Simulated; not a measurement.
SiC: single-point calculation (part 1 of 2)

SiC (18 atoms in the cell), computed with DFT, PBE, plane waves, PAW, spin-polarised.

The structure derives from an entry of the Crystallography Open Database. Figures and captions count atoms from 1; the log counts them from 0 in places.

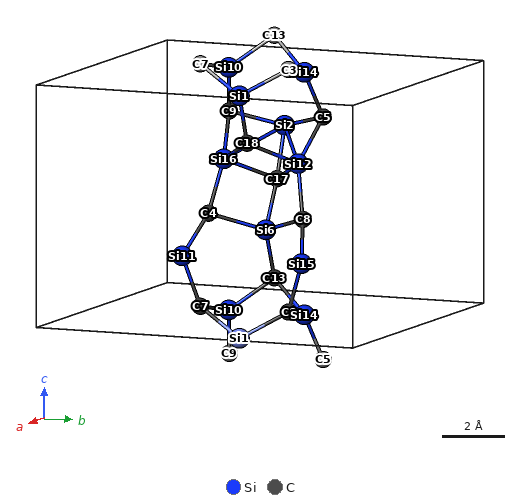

**Figure 1.** The structure as given in the input (ball-and-stick view of the cell of the calculation, with the vacuum cut short, seen slightly off an axis; neighbours outside the cell are drawn fainter; atoms are numbered from 1 in the order of the input). An atom can appear more than once, as a periodic image.

**Input file**
```yaml
crystal:
  lattice:
    - [13.5, 0.0, 0.0]
    - [0.0, 12.4, 0.0]
    - [0.0, 0.0, 7.9924435604]
  atoms:
    - { symbol: Si, position: [0.635269718, 0.5, -0.0656860106], spin: 0.3 }
    - { symbol: Si, position: [0.3618385878, 0.5, 0.7485707496], spin: 0.3 }
    - { symbol: C, position: [0.6048285804, 0.6262054925, 0.0472701164], spin: 0.3 }
    - { symbol: C, position: [0.5376269678, 0.3649773654, 0.4144596697], spin: 0.3 }
    - { symbol: C, position: [0.4130145867, 0.6344592537, 0.8075851375], spin: 0.3 }
    - { symbol: Si, position: [0.4760128358, 0.5, 0.3443088012], spin: 0.3 }
    - { symbol: C, position: [0.6048285804, 0.3737945075, 0.0472701164], spin: 0.3 }
    - { symbol: C, position: [0.5376269678, 0.6350226346, 0.4144596697], spin: 0.3 }
    - { symbol: C, position: [0.4130145867, 0.3655407463, 0.8075851375], spin: 0.3 }
    - { symbol: Si, position: [0.4711305179, 0.3917471553, 1.0028084444], spin: 0.3 }
    - { symbol: Si, position: [0.620327478, 0.3290860843, 0.2547107693], spin: 0.3 }
    - { symbol: Si, position: [0.5052360355, 0.6066083125, 0.6338323228], spin: 0.3 }
    - { symbol: C, position: [0.423736712, 0.5, 0.1343493465], spin: 0.3 }
    - { symbol: Si, position: [0.4711305179, 0.6082528447, 1.0028084444], spin: 0.3 }
    - { symbol: Si, position: [0.620327478, 0.6709139157, 0.2547107693], spin: 0.3 }
    - { symbol: Si, position: [0.5052360355, 0.3933916875, 0.6338323228], spin: 0.3 }
    - { symbol: C, position: [0.4080517311, 0.5, 0.5392135659], spin: 0.3 }
    - { symbol: C, position: [0.5894309048, 0.5, 0.7279106269], spin: 0.3 }
basis:
  ecutwfc: "44.1 Ry"
kpoints:
  mp_grid: { grid: [1, 1, 5], shift: [0.0, 0.0, 0.5] }
hamiltonian:
  xc: pbe
scf:
  occupations: { method: gaussian, width: 0.05 }
  lower_state_search: "off"
output:
  forces: true
  eigenvalues: true
  stress: true
magnetization:
  spin_polarized: true
```

Hardware: 4 threads of AMD EPYC (Zen 3), 32 GiB of memory available, shared host.

Launched with:
```bash
dft run input.yaml --threads 4 --pin off --max-ram 11264MiB --backend cpu --events-out ev --progress --plain --runs-dir out
```

**The program's output**
```
Engine: dft, x86_64-unknown-linux-gnu
Pseudopotentials: kind: paw
Pseudopotential: Si, paw, valence charge 4, recommended cutoff 420 eV (normal), Si.paw
Pseudopotential: C, paw, valence charge 4, recommended cutoff 420 eV (normal), C.paw
Functional definition: PBE
  parameter kappa = 0.804
  parameter beta = 0.06672455060314922
  exchange = pbe_x(kappa = kappa, mu = beta*pi^2/3)
  correlation = pbe_c(beta = beta)
Crystal: 18 atoms, lattice volume = 1337.935 Å³
Basis set: ecut = 600.0110667240353 eV, 44627 PW (Γ), exchange–correlation on 216×200×128 points (8 copies of the dense FFT grid, shifted against one another)
Bands: 57, of which v1, the nominal top of the filled ones, is band 36 counted from 1 (35 counted from 0)
Symmetry: 2 space group operations
Space group: Pm (ITA 6), of the structure as read, at distance tolerance 1.1e-4 Å
Magnetic group: BNS 6.18 (UNI 25), of the structure as read, at distance tolerance 1.1e-4 Å
k-points: 3 of 5 (time reversal used)
Non-local potential: Si, projectors of the file, l = 0: 2, l = 1: 2, l = 2: 2
Non-local potential: C, projectors of the file, l = 0: 2, l = 1: 2, l = 2: 1
PAW form: soft (Blöchl's): semilocal exchange-correlation on the pseudo side does not see the compensation charge
PAW one-centre angular grid: Si, 110 points (default); XC on 64 Gauss nodes
PAW one-centre angular grid: C, 110 points (default); XC on 64 Gauss nodes
Initial density: superposition of atomic densities (neutral atoms: chi_scale 0, normalization atom)
Starting moments: Σ|m| = 5.4 μB on 18 of 18 sites
Initial wavefunctions: pseudopotential atomic-orbital guess
Functional: x = pbe(κ = 0.804, μ = 0.2195149727645171), c = pbe(β = 0.06672455060314922)
```

The run behind this (18 atoms in its input) needed 53 s of wall time on 4 threads of AMD EPYC 7R43 (Zen 3). The machine was shared, so the time is rough. The program was a development build.
